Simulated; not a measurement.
**H4C2SeSO2 (Pc): the gap up the ladder of methods**

Aim: the gap of H4C2SeSO2 (Pc) at several levels of theory on one structure, with the time that each takes.

Main program and level: unnamed code; density functionals, hybrids and G0W0, plane waves, PAW.

## (1) The starting structure

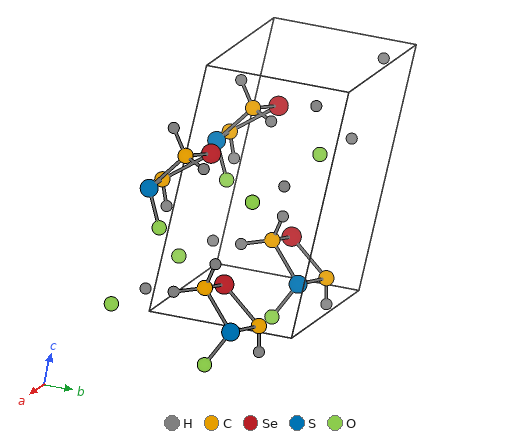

Start, viewed from a free direction; hydrogen grey, carbon orange, selenium red, sulfur blue, oxygen green. 2×1×1 cells are drawn. Bonds to atoms that aren't drawn are left out. Some periodic images of atoms are drawn too.

Geometry: measured cell, ions relaxed with PBE. The runs that relaxed it are not among those shown.

The logs state that the PAW files were generated under PBE.

## (2) LDA on the 6×4×4 mesh

This step: DFT, LDA, plane waves, PAW; PAW set soft_1.

Contents of input.yaml:

```yaml
crystal:
  lattice:
    - [5.6201, 0.0, 0.0]
    - [0.0, 5.429, 0.0]
    - [-4.1064155037, 0.0, 7.782155437]
  atoms:
    - { symbol: H, position: [0.9903275064, 0.7473635647, 0.4660418871] }
    - { symbol: H, position: [0.9903275064, 0.2526364353, 0.9660418871] }
    - { symbol: H, position: [0.9526666536, 0.4949916995, 0.3188623577] }
    - { symbol: H, position: [0.9526666536, 0.5050083005, 0.8188623577] }
    - { symbol: H, position: [0.3242621606, 0.9254302466, -0.0008390993] }
    - { symbol: H, position: [0.3242621606, 0.0745697534, 0.4991609007] }
    - { symbol: H, position: [0.4578783155, 0.1133202744, 0.1941292844] }
    - { symbol: H, position: [0.4578783155, 0.8866797256, 0.6941292844] }
    - { symbol: C, position: [0.8719629278, 0.6686019466, 0.3380623345] }
    - { symbol: C, position: [0.8719629278, 0.3313980534, 0.8380623345] }
    - { symbol: C, position: [0.4713629967, 0.9401030733, 0.1349322238] }
    - { symbol: C, position: [0.4713629967, 0.0598969267, 0.6349322238] }
    - { symbol: Se, position: [0.4847737869, 0.6468803937, 0.274117174] }
    - { symbol: Se, position: [0.4847737869, 0.3531196063, 0.774117174] }
    - { symbol: S, position: [0.8080090367, 0.8871242417, 0.1698405285] }
    - { symbol: S, position: [0.8080090367, 0.1128757583, 0.6698405285] }
    - { symbol: O, position: [0.9794800703, 0.1049310127, 0.2322299963] }
    - { symbol: O, position: [0.9794800703, 0.8950689873, 0.7322299963] }
    - { symbol: O, position: [0.8018265455, 0.7599013105, 0.0217933131] }
    - { symbol: O, position: [0.8018265455, 0.2400986895, 0.5217933131] }
kpoints:
  mp_grid: { grid: [6, 4, 4] }
  band_path:
    path:
      - [0.0, 0.0, 0.0]
      - [0.0, 0.5, 0.0]
      - [0.0, 0.5, 0.5]
      - [0.0, 0.0, 0.5]
      - [-0.5, 0.0, 0.5]
      - [-0.5, 0.5, 0.5]
      - [-0.5, 0.5, 0.0]
      - [-0.5, 0.0, 0.0]
      - [-0.5, 0.45, 0.0]
    npoints: 1
hamiltonian:
  xc: lda
  pseudopotentials: { kind: paw, paw: { folder: soft_1 }, xc_functional: pbe }
scf:
  occupations: { method: fixed }
  n_extra_bands: 10
output:
  eigenvalues: true
  forces: true
  stress: true
```

Launch:

```console
$ dft run input.yaml --threads 2 --pin off --max-ram 92160MiB --backend cuda --events-out ev --progress --plain --runs-dir out --devices 1 --max-vram 13GiB
```

Numbers of over 12 decimals in the logs are rounded to 6 here.

Output:

```text
scf.n_extra_bands = 10 over 46 filled bands (N_el = 92.0): the run solves 56 bands
GPUs: using 1 of 1 available (devices: 1).
Engine: dft, x86_64-unknown-linux-gnu
Pseudopotentials: kind: paw
Pseudopotential: H, paw, valence charge 1, recommended cutoff 420 eV (normal), soft_1/H.paw
Pseudopotential: C, paw, valence charge 4, recommended cutoff 420 eV (normal), soft_1/C.paw
Pseudopotential: Se, paw, valence charge 16, recommended cutoff 420 eV (normal), soft_1/Se.paw
Pseudopotential: S, paw, valence charge 6, recommended cutoff 420 eV (normal), soft_1/S.paw
Pseudopotential: O, paw, valence charge 6, recommended cutoff 420 eV (normal), soft_1/O.paw
Functional definition: SPW92
  exchange = slater_x
  correlation = pw_c
device memory: the entry about to start is reckoned to put 4.0 GiB on a device that reports 24.0 GiB free (of which the cap on the GPU budget leaves the run 13.0 GiB)
GPU FFT provider: cuFFT
GPU libraries: cuBLAS 13.8.2, cuFFT 12.4.0, cuSOLVER 12.3.4
Crystal: 20 atoms, lattice volume = 237.445 Å³
Basis set: ecut = 420 eV, 4629 PW (Γ)
Bands: 56, of which v1, the nominal top of the filled ones, is band 46 counted from 1 (45 counted from 0)
Symmetry: 2 space group operations
Space group: Pc (ITA 7), of the structure as read, at distance tolerance 6.2e-5 Å
k-points: 42 of 96 (time reversal used)
Non-local potential: H, projectors of the file, l = 0: 2, l = 1: 1
Non-local potential: C, projectors of the file, l = 0: 2, l = 1: 2, l = 2: 1
Non-local potential: Se, projectors of the file, l = 0: 2, l = 1: 2, l = 2: 3, l = 3: 1
Non-local potential: S, projectors of the file, l = 0: 2, l = 1: 2, l = 2: 1
Non-local potential: O, projectors of the file, l = 0: 2, l = 1: 2, l = 2: 1
PAW form: soft (Blöchl's): semilocal exchange-correlation on the pseudo side does not see the compensation charge
PAW frozen core: C, regenerated for the run's functional, and the local potential with it (the file was generated under x = pbe(κ = 0.804, μ = 0.219515), c = pbe(β = 0.066725))
PAW frozen core: Se, regenerated for the run's functional, and the local potential with it (the file was generated under x = pbe(κ = 0.804, μ = 0.219515), c = pbe(β = 0.066725))
PAW frozen core: S, regenerated for the run's functional, and the local potential with it (the file was generated under x = pbe(κ = 0.804, μ = 0.219515), c = pbe(β = 0.066725))
PAW frozen core: O, regenerated for the run's functional, and the local potential with it (the file was generated under x = pbe(κ = 0.804, μ = 0.219515), c = pbe(β = 0.066725))
PAW one-centre angular grid: H, 110 points (default); XC on 64 Gauss nodes
PAW one-centre angular grid: C, 110 points (default); XC on 64 Gauss nodes
PAW one-centre angular grid: Se, 590 points (default); XC on 64 Gauss nodes
PAW one-centre angular grid: S, 110 points (default); XC on 64 Gauss nodes
PAW one-centre angular grid: O, 110 points (default); XC on 64 Gauss nodes
Initial density: superposition of atomic densities (chi_scale 0.1, normalization cell, long waves kept (reshape's long-wave potential 0.22 eV rms))
Initial wavefunctions: pseudopotential atomic-orbital guess
GPU buffer pool allocated for 96000 grid points (all kernels)
GPU transforms: local potential and band sums: pruned to the plane-wave sphere, on 40×40×60
Functional: x = slater, c = lda
SCF iter   1: F=—  HF=-15830.910649 eV  |F-HF|=—  |Δ(HF+E_count)|=         —  Δρ=1.12e-1  dr2=3.70e1  ethr=3.10e-3  ⟨swp⟩=4.9  Hψ=8999  notcnv=0  defer=329
preconditioner: auto → Resta (q_TF=auto, 2.329 Å⁻¹)  ε∞=3.5  [insulator: Δε(μ)=3.237 eV  Ē_g=12.872 eV  n_scr=46 (ndim 8)  ℏωp=20.4 eV  f_vac=0.033  ε∞_Penn≈3.5]
SCF iter   2: F=—  HF=-15820.164661 eV  |F-HF|=—  |Δ(HF+E_count)|=    1.07e1  Δρ=4.52e-2  dr2=4.07e0  ethr=3.10e-3  ⟨swp⟩=4.8  Hψ=5572  notcnv=0  defer=336
SCF iter   3: F=—  HF=-15818.810956 eV  |F-HF|=—  |Δ(HF+E_count)|=    1.35e0  Δρ=1.61e-2  dr2=5.76e-1  ethr=3.10e-3  ⟨swp⟩=3.0  Hψ=4020  notcnv=0  defer=335
SCF iter   4: F=—  HF=-15818.622433 eV  |F-HF|=—  |Δ(HF+E_count)|=   1.89e-1  Δρ=6.90e-3  dr2=9.16e-2  ethr=6.26e-4  ⟨swp⟩=3.6  Hψ=4334  notcnv=0  defer=336
SCF iter   5: F=—  HF=-15818.602090 eV  |F-HF|=—  |Δ(HF+E_count)|=   2.03e-2  Δρ=2.09e-3  dr2=9.65e-3  ethr=9.96e-5  ⟨swp⟩=2.6  Hψ=4356  notcnv=0  defer=336
SCF iter   6: F=—  HF=-15818.602538 eV  |F-HF|=—  |Δ(HF+E_count)|=   4.48e-4  Δρ=8.17e-4  dr2=1.59e-3  ethr=1.05e-5  ⟨swp⟩=3.6  Hψ=4273  notcnv=0  defer=336
SCF iter   7: F=—  HF=-15818.602437 eV  |F-HF|=—  |Δ(HF+E_count)|=   1.01e-4  Δρ=2.30e-4  dr2=1.71e-4  ethr=1.73e-6  ⟨swp⟩=2.0  Hψ=4131  notcnv=0  defer=336
SCF iter   8: F=—  HF=-15818.602405 eV  |F-HF|=—  |Δ(HF+E_count)|=   3.21e-5  Δρ=1.66e-4  dr2=5.76e-5  ethr=1.86e-7  ⟨swp⟩=2.0  Hψ=3609  notcnv=0  defer=335
SCF iter   9: F=—  HF=-15818.602373 eV  |F-HF|=—  |Δ(HF+E_count)|=   3.20e-5  Δρ=5.18e-5  dr2=6.35e-6  ethr=6.26e-8  ⟨swp⟩=2.0  Hψ=3588  notcnv=0  defer=332
SCF iter  10: F=—  HF=-15818.602373 eV  |F-HF|=—  |Δ(HF+E_count)|=   5.29e-7  Δρ=1.23e-5  dr2=5.44e-7  ethr=6.90e-9  ⟨swp⟩=2.0  Hψ=3136  notcnv=0  defer=332
SCF iter  11: F=-15818.602374 eV  HF=-15818.602374 eV  |F-HF|=2.15e-8  |Δ(HF+E_count)|=   2.41e-7  Δρ=5.05e-6  dr2=7.40e-8  ethr=1.09e-10  ⟨swp⟩=16.6  Hψ=14906  notcnv=0
SCF 1 converged in 11 iterations: F = -15818.602374 eV  dr2 = 7.40e-8
[...]
device memory: the entry about to start is reckoned to put 2.6 GiB on a device that reports 23.9 GiB free (of which the cap on the GPU budget leaves the run 13.0 GiB)
NSCF: frozen V_eff on 9 k-points
SCF converged after 11 iterations
Free energy (F): -15818.602374 eV
Harris-Foulkes:  -15818.602374 eV  (|F-HF|=2.15e-8)
Internal energy: -15818.602374 eV  (E = F + TS)
E sigma→0 (E₀):  -15818.602374 eV
Fermi energy:    2.695452 eV
--- Per-component energies (eV) ---
  E_band       = -1273.742964
  E_kinetic    = 1575.038399
  E_local      = -9806.991027  (includes V_loc(G=0)·N_el)
  E_nonlocal   = -311.408640
  E_hartree    = 4462.241422
  E_xc         = -879.598158
  E_vxc        = -1025.795457  (∫ρ·V_xc dr)
  E_paw        = -6227.948662  (= ΣΔE_a)
  E_vpaw       = -629.065528  (= ΣTr[D̂ρ^β])
  E_aug_tail   = -0.005584  (compensation charges beyond the density's cutoff)
  E_ewald      = -4635.310255
  E_core_change = 5.380131  (= ΣΔE_core)
  E_smearing   = -0.000000  (= −TS)
  E_closure    = 0.000000  (closes the sum)
  Σ components = -15818.602374   (vs F -15818.602374, Δ=0.00e0)
--- Forces (eV/Å), atoms counted from 1 ---
  atom   1  H      0.00764625     0.13690490     0.23706755
  atom   2  H      0.00764625    -0.13690490     0.23706755
  atom   3  H      0.11157418    -0.26272010    -0.06504689
  atom   4  H      0.11157418     0.26272010    -0.06504689
  atom   5  H     -0.06999106    -0.02844927    -0.29044853
  atom   6  H     -0.06999106     0.02844927    -0.29044853
  atom   7  H     -0.05459764     0.21171204     0.13989397
  atom   8  H     -0.05459764    -0.21171204     0.13989397
  atom   9  C     -0.30656372     0.32209571    -0.47032380
  atom  10  C     -0.30656372    -0.32209571    -0.47032380
  atom  11  C      0.38536490    -0.40643999     0.29894452
  atom  12  C      0.38536490     0.40643999     0.29894452
  atom  13  Se     0.36091387     0.24099467    -0.05134934
  atom  14  Se     0.36091387    -0.24099467    -0.05134934
  atom  15  S      0.11715086     0.01379815    -0.08640846
  atom  16  S      0.11715086    -0.01379815    -0.08640846
  atom  17  O     -0.30946391    -0.55037832    -0.20714751
  atom  18  O     -0.30946391     0.55037832    -0.20714751
  atom  19  O     -0.24201160     0.31317963     0.49481548
  atom  20  O     -0.24201160    -0.31317963     0.49481548
  max |Σ_I F_I| component: 4.43e-5 eV/Å
--- Stress (GPa, compression-positive) ---
       -3.162811       0.000000       0.076725
        0.000000      -2.944295      -0.000000
        0.076725      -0.000000      -2.409186
  P = ⅓ Tr σ = -2.8388 GPa (-28.388 kbar)
--- Band table (eV; the first three rows and the last of 42) ---
  k-point 0: bands = [... 42 lower, 0.5920, 0.6356, 2.0483, 2.1021, 6.2190, 6.5000, 6.9662, 7.0497, ... 6 higher]
  k-point 1: bands = [... 42 lower, 0.5814, 0.6223, 2.0793, 2.1123, 6.1978, 6.3699, 6.9847, 7.0287, ... 6 higher]
  k-point 2: bands = [... 42 lower, 0.5864, 0.5864, 2.1163, 2.1163, 6.2185, 6.2185, 7.0035, 7.0035, ... 6 higher]
  k-point 41: bands = [... 42 lower, 0.3941, 0.3941, 2.4207, 2.4207, 5.7105, 5.7105, 6.4531, 6.4531, ... 6 higher]
```

Run time: 13 s. Hardware: 1 × NVIDIA H100 80GB HBM3 (shared by 6 runs) with 2 threads of AMD EPYC 7R13 (Zen 3), shared host; peak memory 0.98 GiB; 18 s of CPU time.

This step gave:

```yaml
pressure: -2.839 GPa
gap: 2.797 eV
valence_top_at: C_2
conduction_bottom_at: Y_2
least_direct_gap: 3.002 eV
```

Over mesh and listed points the gap is 2.797 eV, from k = (-0.500, 0.500, 0.000) to k = (-0.500, 0.000, 0.000). The least direct gap found is 3.002 eV, at k = (-0.500, 0.450, 0.000).

## (3) PBEsol on the 6×4×4 mesh

This step: DFT, PBEsol, plane waves, PAW; PAW set soft_1.

Changes to input.yaml since step 2:

```diff
@@ -41,3 +41,3 @@
 hamiltonian:
-  xc: lda
+  xc: pbesol
   pseudopotentials: { kind: paw, paw: { folder: soft_1 }, xc_functional: pbe }
```

Output:

```text
[...]
GPUs: using 1 of 1 available (devices: 1).
[...]
GPU FFT provider: cuFFT
GPU libraries: cuBLAS 13.8.2, cuFFT 12.4.0, cuSOLVER 12.3.4
Crystal: 20 atoms, lattice volume = 237.445 Å³
Basis set: ecut = 420 eV, 4629 PW (Γ), exchange–correlation on 80×80×120 points (8 copies of the dense FFT grid, shifted against one another)
Bands: 56, of which v1, the nominal top of the filled ones, is band 46 counted from 1 (45 counted from 0)
Symmetry: 2 space group operations
[...]
k-points: 42 of 96 (time reversal used)
[...]
GPU buffer pool allocated for 96000 grid points (all kernels)
[...]
SCF iter   1: F=—  HF=-15980.745071 eV  |F-HF|=—  |Δ(HF+E_count)|=         —  Δρ=1.10e-1  dr2=3.54e1  ethr=3.10e-3  ⟨swp⟩=4.9  Hψ=8977  notcnv=0  defer=328
[...]
atom   7  H     -0.04101136     0.15391836     0.09760280
  atom   8  H     -0.04101136    -0.15391836     0.09760280
[...]
atom  17  O     -0.12870655    -0.22340101    -0.07915024
  atom  18  O     -0.12870655     0.22340101    -0.07915024
  atom  19  O     -0.09946351     0.12062232     0.19654740
  atom  20  O     -0.09946351    -0.12062232     0.19654740
  max |Σ_I F_I| component: 1.02e-4 eV/Å
--- Stress (GPa, compression-positive) ---
       -0.648590      -0.000000      -0.014411
       -0.000000      -0.421266      -0.000000
       -0.014413      -0.000000      -0.053755
  P = ⅓ Tr σ = -0.3745 GPa (-3.745 kbar)
--- Band table (eV; the first three rows and the last of 42) ---
  k-point 0: bands = [... 42 lower, 0.8214, 0.8657, 2.2322, 2.2832, 6.4817, 6.7530, 7.2708, 7.3468, ... 6 higher]
  k-point 1: bands = [... 42 lower, 0.8103, 0.8505, 2.2614, 2.2926, 6.4629, 6.6312, 7.2870, 7.3279, ... 6 higher]
  k-point 2: bands = [... 42 lower, 0.8140, 0.8140, 2.2962, 2.2962, 6.4855, 6.4855, 7.3045, 7.3045, ... 6 higher]
  k-point 41: bands = [... 42 lower, 0.6304, 0.6304, 2.5978, 2.5978, 5.9926, 5.9926, 6.7350, 6.7350, ... 6 higher]
[key lines of the parts left out:]
SCF converged after 11 iterations
Free energy (F): -15969.417134 eV
Fermi energy:    2.862873 eV
```

Elapsed: 20 s, on 1 × NVIDIA H100 80GB HBM3 (shared by 6 runs) with 2 threads; peak memory 0.99 GiB; 31 s of CPU time.

This step gave:

* pressure: -0.3745 GPa
* gap: 2.905 eV
* valence top at: C_2
* conduction bottom at: Y_2
* least direct gap: 3.118 eV

Over mesh and listed points the gap is 2.905 eV, from k = (-0.500, 0.500, 0.000) to k = (-0.500, 0.000, 0.000). The least direct gap found is 3.118 eV, at k = (-0.500, 0.450, 0.000). PBEsol against LDA: 2.905 − 2.797 = +0.108 eV, with the same mesh, files and cutoff, and both edges at the same k points.

## (4) PBE on the 6×4×4 mesh

Levels along a band path and on the mesh show where this functional puts the band edges.

This step: DFT, PBE, plane waves, PAW; PAW set soft_1.

Changes to input.yaml since step 3:

```diff
@@ -34,13 +34,15 @@
       - [0.0, 0.0, 0.5]
+      - [0.0, 0.0, 0.0]
       - [-0.5, 0.0, 0.5]
       - [-0.5, 0.5, 0.5]
+      - [0.0, 0.5, 0.0]
       - [-0.5, 0.5, 0.0]
       - [-0.5, 0.0, 0.0]
-      - [-0.5, 0.45, 0.0]
-    npoints: 1
+      - [0.0, 0.0, 0.0]
+    npoints: 10
 hamiltonian:
-  xc: pbesol
-  pseudopotentials: { kind: paw, paw: { folder: soft_1 }, xc_functional: pbe }
+  xc: pbe
+  pseudopotentials: { kind: paw, paw: { folder: soft_1 } }
 scf:
-  occupations: { method: fixed }
+  occupations: { method: fermi_dirac, width: 0.02 }
   n_extra_bands: 10
@@ -50 +52,5 @@
   stress: true
+  write_density: true
+  write_potential: true
+  elf: true
+  volumetric_format: npy
```

Output:

```text
[...]
GPUs: using 1 of 1 available (devices: 1).
[...]
GPU FFT provider: cuFFT
GPU libraries: cuBLAS 13.8.2, cuFFT 12.4.0, cuSOLVER 12.3.4
Crystal: 20 atoms, lattice volume = 237.445 Å³
Basis set: ecut = 420 eV, 4629 PW (Γ), exchange–correlation on 80×80×120 points (8 copies of the dense FFT grid, shifted against one another)
[...]
k-point 0: bands = [... 42 lower, 0.8836, 0.9296, 2.2945, 2.3479, 6.5917, 6.8525, 7.3980, 7.4753, ... 6 higher]
  k-point 1: bands = [... 42 lower, 0.8725, 0.9129, 2.3227, 2.3560, 6.5751, 6.7383, 7.4140, 7.4567, ... 6 higher]
  k-point 2: bands = [... 42 lower, 0.8758, 0.8758, 2.3574, 2.3574, 6.5989, 6.5989, 7.4324, 7.4324, ... 6 higher]
  k-point 41: bands = [... 42 lower, 0.7024, 0.7024, 2.6526, 2.6526, 6.1250, 6.1250, 6.8594, 6.8594, ... 6 higher]
[key lines of the parts left out:]
SCF converged after 11 iterations
Free energy (F): -16138.448817 eV
Fermi energy:    4.408087 eV
P = ⅓ Tr σ = 1.5135 GPa (15.135 kbar)
```

Wall time 12 s (1 × NVIDIA H100 80GB HBM3 (shared by 6 runs) with 2 threads); peak memory 1.2 GiB; 14 s of CPU time.

This step gave:

```
pressure             : 1.513 GPa
gap                  : 2.989 eV
valence top at       : C_2
conduction bottom at : Y_2
least direct gap     : 3.203 eV
```

Over mesh and path the gap is 2.989 eV, from k = (-0.500, 0.500, 0.000) to k = (-0.500, 0.000, 0.000). The least direct gap found is 3.203 eV, at k = (-0.500, 0.450, 0.000). PBE against PBEsol: 2.989 − 2.905 = +0.084 eV, with the same mesh, files and cutoff, and both edges at the same k points.

## (5) PBE+SOC on the 6×4×4 mesh

This run has two-component orbitals with spin-orbit coupling.

This step: DFT, PBE with spin-orbit coupling, plane waves, PAW; PAW set soft_1.

Changes to input.yaml since step 4:

```diff
@@ -34,16 +34,17 @@
       - [0.0, 0.0, 0.5]
-      - [0.0, 0.0, 0.0]
       - [-0.5, 0.0, 0.5]
       - [-0.5, 0.5, 0.5]
-      - [0.0, 0.5, 0.0]
       - [-0.5, 0.5, 0.0]
       - [-0.5, 0.0, 0.0]
-      - [0.0, 0.0, 0.0]
-    npoints: 10
+      - [-0.5, 0.45, 0.0]
+    npoints: 1
 hamiltonian:
   xc: pbe
-  pseudopotentials: { kind: paw, paw: { folder: soft_1 } }
+  pseudopotentials: { kind: paw_fr, paw: { folder: soft_1 } }
 scf:
-  occupations: { method: fermi_dirac, width: 0.02 }
-  n_extra_bands: 10
+  occupations: { method: fixed }
+  n_extra_bands: 20
+magnetization:
+  noncollinear: true
+  spin_orbit: true
 output:
@@ -52,5 +53 @@
   stress: true
-  write_density: true
-  write_potential: true
-  elf: true
-  volumetric_format: npy
```

Output:

```text
[...]
GPUs: using 1 of 1 available (devices: 1).
[...]
non-collinear run that drives no moment, with spin-orbit: no starting moment large enough to seed its density (crystal.atoms[].spin), no starting occupations that ask for one, no magnetisation constraint and no magnetic field, so the semilocal B_xc is pinned to zero
[...]
k-point 0: bands = [... 88 lower, 2.2901, 2.2901, 2.3511, 2.3511, 6.5876, 6.5876, 6.8498, 6.8498, ... 16 higher]
  k-point 1: bands = [... 88 lower, 2.3134, 2.3244, 2.3542, 2.3625, 6.5662, 6.5767, 6.7256, 6.7477, ... 16 higher]
  k-point 2: bands = [... 88 lower, 2.3497, 2.3497, 2.3635, 2.3635, 6.5867, 6.5867, 6.6070, 6.6070, ... 16 higher]
  k-point 41: bands = [... 88 lower, 2.6498, 2.6498, 2.6536, 2.6536, 6.1070, 6.1070, 6.1407, 6.1407, ... 16 higher]
[key lines of the parts left out:]
SCF converged after 11 iterations
Magnetization: |M| = 0.0000 μB,  M = (+0.0000, +0.0000, +0.0000) μB
Free energy (F): -16138.798488 eV
Fermi energy:    2.907333 eV
P = ⅓ Tr σ = 1.5242 GPa (15.242 kbar)
```

Run time: 20 s. Hardware: 1 × NVIDIA H100 80GB HBM3 (shared by 6 runs) with 2 threads; peak memory 1.2 GiB.

This step gave:

```
pressure             : 1.524 GPa
gap                  : 2.988 eV
valence top at       : C_2
conduction bottom at : Y_2
least direct gap     : 3.193 eV
```

Over mesh and listed points the gap is 2.988 eV, from k = (-0.500, 0.500, 0.000) to k = (-0.500, 0.000, 0.000). The least direct gap found is 3.193 eV, at k = (-0.500, 0.450, 0.000). PBE+SOC against PBE: 2.988 − 2.989 = −0.001 eV, with the same mesh, set of files (read in its fully relativistic form for the spin-orbit run) and cutoff, and both edges at the same k points. The spin-orbit run sees mesh and listed points alone, so its gap is an upper bound: the coupling can move an edge off these points, the more so as this crystal has no centre of inversion, and the change over the zone, its sign included where it is small, is not known.

(Continued in part 2 of 3.)

[Paths, hosts, dates, memory and timing lines, banners, echoed tables and standing remarks are left out of the program output.]

[Logs are printed without paths, hosts, clocks, repeated set-up lines and the standing remarks that a program may print on its own settings, such as how far it seeks lower states.]

[Runs of the session that timed out or met a known fault of the program may be left out.]

[Cells called generated may have been cut or substituted from an entry of the Crystallography Open Database or the Materials Project.]

[Hosts, paths, dates, database ids (printed as entryN), source tags and the programs' standing remarks are cut or masked in the printed files.]

[Where an RPA ε∞ is given, it is that of the G0W0 mesh and is not shown converged in it. Names of k-points follow the symmetry that the program found, which can be lower than the space group named. Band edges on a path are those of the sampled points; other points can move an edge, and change direct to indirect where valleys lie close.]

[Hybrid gaps are those of their k-mesh and are not shown converged in it.]
